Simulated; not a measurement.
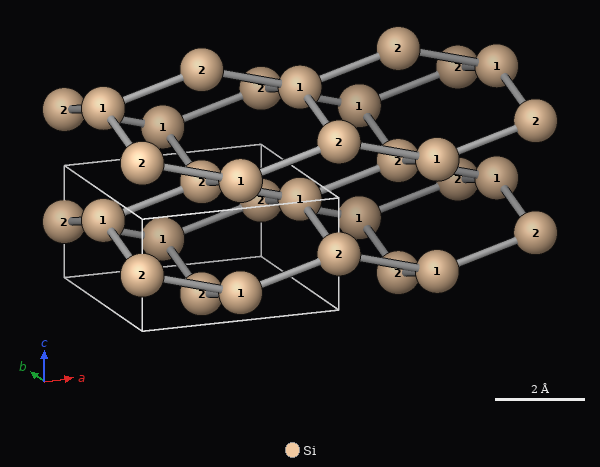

**Figure 1.** The input geometry (ball-and-stick view of the cell 2 times as large as that of the calculation, set on its symmetry axes, repeated 2 × 1 × 2, seen slightly off an axis; atoms are numbered from 1 in the order of the input). An atom can appear more than once, as a periodic image.

## Single-point calculation, with input and output: Si

Si (I4₁/amd, 2 atoms in the cell), computed with DFT, r2SCAN, plane waves, PAW, no spin polarisation.

The structure derives from a Materials Project entry. Figures and captions count atoms from 1; the log counts them from 0 in places.

The input:
```yaml
crystal:
  lattice:
    - [-2.4012010071, 2.4012010071, 1.3223715893]
    - [2.4012010071, -2.4012010071, 1.3223715893]
    - [2.4012010071, 2.4012010071, -1.3223715893]
  atoms:
    - { symbol: Si, position: [0.25, 0.75, 0.5] }
    - { symbol: Si, position: [0.5, 0.5, 0.0] }
basis:
  ecutwfc: 500
kpoints:
  mp_grid: { grid: [18, 18, 18] }
hamiltonian:
  xc: r2scan
scf:
  occupations: { method: gaussian, width: 0.1 }
  lower_state_search: standard
  algorithm: density_mixing
output:
  forces: true
  eigenvalues: true
  stress: true
```

Run on 2 threads of Intel Xeon (Sapphire Rapids), 32 GiB of memory available, shared host.

Launched with:
```bash
dft run input.yaml --threads 2 --pin off --max-ram 5120MiB --backend cpu --events-out ev --progress --plain --runs-dir out
```

Output:
```
Engine: dft, x86_64-unknown-linux-gnu
Pseudopotentials: kind: paw
Pseudopotential: Si, paw, valence charge 4, recommended cutoff 500 eV (meta_gga), Si.paw
Functional definition: r2SCAN
  parameter k0 = 0.174
  parameter k1 = 0.065
  parameter a1 = 4.9479
  exchange = r2scan_x(k0 = k0, k1 = k1, a1 = a1)
  correlation = r2scan_c
Crystal: 2 atoms, lattice volume = 30.498 Å³
Basis set: ecut = 500 eV, 781 PW (Γ), exchange–correlation on 108×108×108 points (64 copies of the dense FFT grid, shifted against one another)
Bands: 8, of which v1, the nominal top of the filled ones, is band 4 counted from 1 (3 counted from 0)
Symmetry: 16 space group operations
Space group: I41/amd (ITA 141), of the structure as read, at distance tolerance 3.1e-5 Å
k-points: 480 of 5832
Non-local potential: Si, projectors of the file, l = 0: 2, l = 1: 2, l = 2: 2
PAW form: soft (Blöchl's): semilocal exchange-correlation on the pseudo side does not see the compensation charge
PAW frozen core: Si, regenerated for the run's functional (the file was generated under x = pbe(κ = 0.804, μ = 0.2195149727645171), c = pbe(β = 0.06672455060314922))
PAW one-centre angular grid: Si, 302 points (default); XC on 160 Gauss nodes
Initial density: superposition of atomic densities (neutral atoms: chi_scale 0, normalization atom), corrected by the library's trained network
Initial wavefunctions: pseudopotential atomic-orbital guess
Functional: x = r2scan, c = r2scan; τ floored in thin density (d = 2e-4 eV/Å³)
SCF iter   1: F=-1277.278178 eV  HF=-1277.238403 eV  |F-HF|=3.98e-2  |Δ(HF+E_count)|=         —  Δρ=4.23e-3  dr2=3.74e-3  dr2_τ=9.50e-3  ethr=1.77e-3  ⟨swp⟩=5.1  Hψ=31824  notcnv=0
preconditioner: auto → none  [metal: Δε(μ)=0.007 eV  Ē_g=10.773 eV  σ=0.100 eV  W_gap=0.04  n_scr=4 (ndim 8)  ℏωp=19.0 eV  f_vac=0.000  D(μ)=0.78/eV (n_scr^D=4)  sad-step TF]
SCF iter   2: F=-1277.283152 eV  HF=-1277.282112 eV  |F-HF|=1.04e-3  |Δ(HF+E_count)|=   4.37e-2  Δρ=3.20e-3  dr2=1.96e-3  dr2_τ=8.88e-6  ethr=4.67e-5  ⟨swp⟩=2.0  Hψ=11437  notcnv=0  defer=83
SCF iter   3: F=-1277.283409 eV  HF=-1277.283343 eV  |F-HF|=6.56e-5  |Δ(HF+E_count)|=   1.23e-3  Δρ=4.59e-4  dr2=6.89e-5  dr2_τ=2.69e-6  ethr=2.45e-5  ⟨swp⟩=2.0  Hψ=5649  notcnv=0  defer=83
SCF iter   4: F=-1277.283417 eV  HF=-1277.283387 eV  |F-HF|=2.99e-5  |Δ(HF+E_count)|=   4.37e-5  Δρ=2.98e-4  dr2=2.24e-5  dr2_τ=2.43e-7  ethr=8.61e-7  ⟨swp⟩=2.0  Hψ=5473  notcnv=0  defer=83
iter 5 did not close the SCF: its close was put off for the readings that it lacked (scf_convergence_deferred on its scf_iter line)
SCF iter   5: F=-1277.283421 eV  HF=-1277.283421 eV  |F-HF|=7.48e-8  |Δ(HF+E_count)|=   3.43e-5  Δρ=1.11e-5  dr2=2.05e-8  dr2_τ=6.55e-10  ethr=2.80e-7  ⟨swp⟩=2.0  Hψ=5683  notcnv=0  defer=83
SCF iter   6: F=-1277.283421 eV  HF=-1277.283421 eV  |F-HF|=7.35e-9  |Δ(HF+E_count)|=   7.92e-8  Δρ=5.01e-6  dr2=5.79e-9  dr2_τ=7.89e-11  ethr=2.57e-10  ⟨swp⟩=2.9  Hψ=14958  notcnv=0
SCF 1 converged in 6 iterations: F = -1277.283421 eV  dr2 = 5.79e-9
  greatest PAW one-centre occupation: 0.663 electrons in one spin orbital (limit 2), on the Si atom at site 1 (counted from 0), in its partial waves of l = 0
```

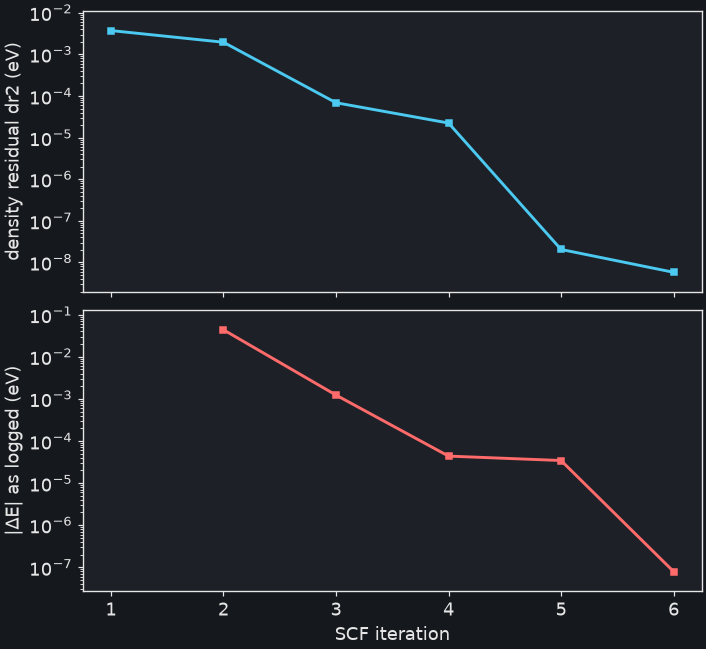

**Figure 2.** Convergence of the self-consistent field: density residual dr2 and size of the energy change against the SCF iteration. The residual falls at every step.

```
SCF converged after 6 iterations
Free energy (F): -1277.283421 eV
Harris-Foulkes:  -1277.283421 eV  (|F-HF|=7.35e-9)
Internal energy: -1277.279523 eV  (E = F + TS)
E sigma→0 (E₀):  -1277.281472 eV
Entropy (-TS):   -0.003898 eV (-1.949 meV/atom)
Fermi energy:    9.700428 eV
--- Per-component energies (eV) ---
  E_band       = 31.679036
  E_kinetic    = 82.204084
  E_local      = -3.001920  (includes V_loc(G=0)·N_el)
  E_nonlocal   = 49.068595
  E_hartree    = 2.443428
  E_xc         = -103.950769
  E_vxc        = -101.327016  (∫ρ·V_xc dr)
  E_paw        = -1038.338585  (= ΣΔE_a)
  E_vpaw       = -4.349440  (= ΣTr[D̂ρ^β])
  E_aug_tail   = 0.000010  (compensation charges beyond the density's cutoff)
  E_vtau       = 4.198098  (kinetic-family band-sum trace: ∫τ·v_τ [+ j·A + Jᵃ·Aᵃ] dr)
  E_ewald      = -265.551502
  E_core_change = -0.152866  (= ΣΔE_core)
  E_smearing   = -0.003898  (= −TS)
  E_closure    = 0.000000  (closes the sum)
  Σ components = -1277.283421   (vs F -1277.283421, Δ=0.00e0)
--- Forces (eV/Å), atoms counted from 1 ---
  atom   1  Si     0.00000000     0.00000000     0.00000000
  atom   2  Si    -0.00000000    -0.00000000    -0.00000000
  max |Σ_I F_I| component: 1.39e-17 eV/Å
--- Stress (GPa, compression-positive) ---
       -0.005951       0.000000       0.000000
        0.000000      -0.005951      -0.000000
        0.000000      -0.000000      -0.002563
  P = ⅓ Tr σ = -0.0048 GPa (-0.048 kbar)
--- Band table (eV; the first three rows and the last of 480) ---
  k-point 0: bands = ["-4.7969", "6.9617", "6.9617", "7.6588", "11.5749", "17.6397", "19.0868", "19.0868"]
  k-point 1: bands = ["-4.7563", "6.1882", "6.9988", "8.2796", "11.8304", "17.0551", "18.7902", "19.5621"]
  k-point 2: bands = ["-4.6344", "5.0983", "7.1101", "8.9340", "12.5723", "16.0702", "18.1227", "19.4785"]
  k-point 479: bands = ["0.9410", "0.9410", "2.5698", "2.5698", "15.9253", "15.9253", "23.4620", "23.4620"]
```

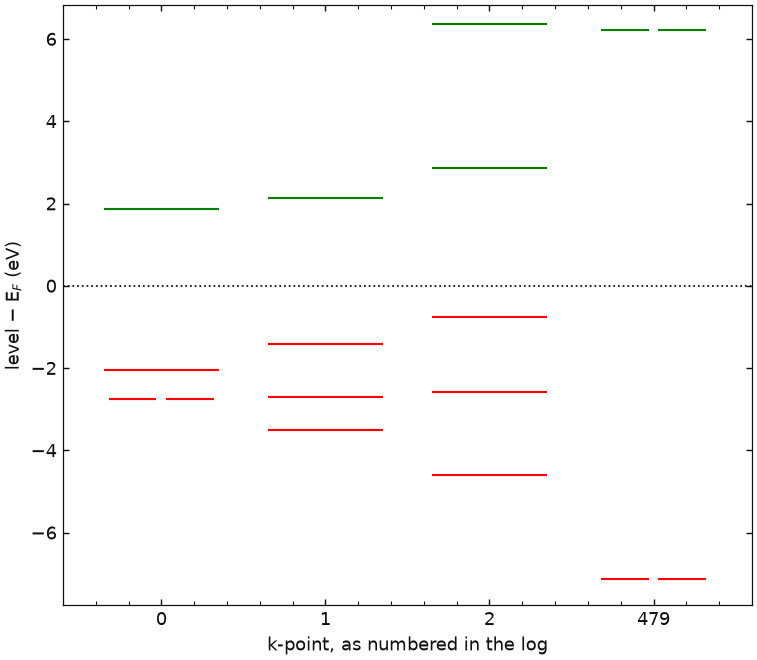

**Figure 3.** Kohn–Sham levels near the Fermi level (dotted) at the few k-points that the log prints; levels within 0.02 eV of each other stand side by side. The system is metallic on the full mesh.

Results in brief:

| quantity | value |
| --- | --- |
| outcome | converged |
| space group (tolerance 0.01 Å) | I4₁/amd (141) |
| electrons treated | 8 |
| free energy | −1277.2834 eV |
| Fermi energy | 9.700 eV |
| gap on the k-point mesh | none (metallic) |
| pressure | 0.00 GPa |
| largest force (length of the vector) | under 0.001 eV/Å |
| wall time | 5.2 s (CPU time 10 s) |
| peak memory | 0.58 GiB |

Remarks:

Settings chosen away from the usual ones: scf.lower_state_search set to standard; scf.algorithm set to density_mixing.
